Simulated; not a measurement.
# The band structure of BeTe

BeTe (space group P6₃mc, No. 186), with a = 3.911 Å and c = 6.463 Å. These bands were taken from an LDA calculation by the program (a plane-wave cutoff of 420 eV and 9 × 9 × 4 k-points). Dots are the computed points. Zero is the top of the valence band.

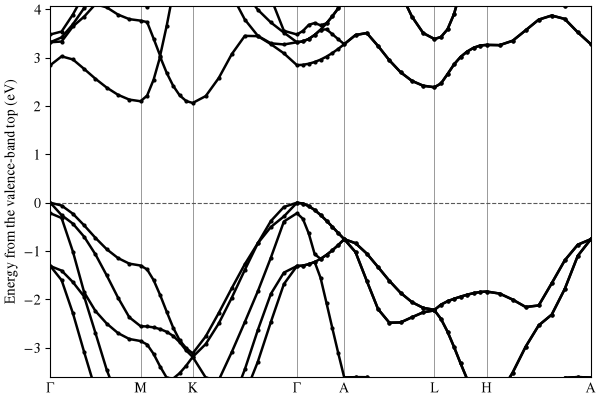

Along this path the valence-band top lies at Γ and the conduction-band bottom at K. The gap between them is 2.06 eV and indirect; the smallest vertical gap is 2.85 eV, at Γ. LDA as a rule gives too small a gap, so the measured one is probably larger. Spin–orbit coupling is left out; with Te in the crystal it would split and shift some of these bands, gaps included. BeTe normally takes another structure (F4̄3m).

| point | highest filled (eV) | lowest empty (eV) | difference (eV) |
| --- | --- | --- | --- |
| Γ | 0.00 | 2.85 | 2.85 |
| M | −1.30 | 2.10 | 3.40 |
| K | −3.12 | 2.06 | 5.18 |
| A | −0.75 | 3.28 | 4.04 |
| L | −2.22 | 2.39 | 4.61 |
| H | −1.84 | 3.27 | 5.10 |

What the underlying runs cost (LDA, BeTe, 4 atoms, k-mesh 9×9×4, cutoff 420 eV), all on 2 threads of Arm Neoverse V2, shared host:

| run | dense mesh | wall time |
| --- | --- | --- |
| cell relaxation | – | 13 s |
| SCF, dense-mesh levels and bands, from a saved state | 18×18×10 | 25 s |
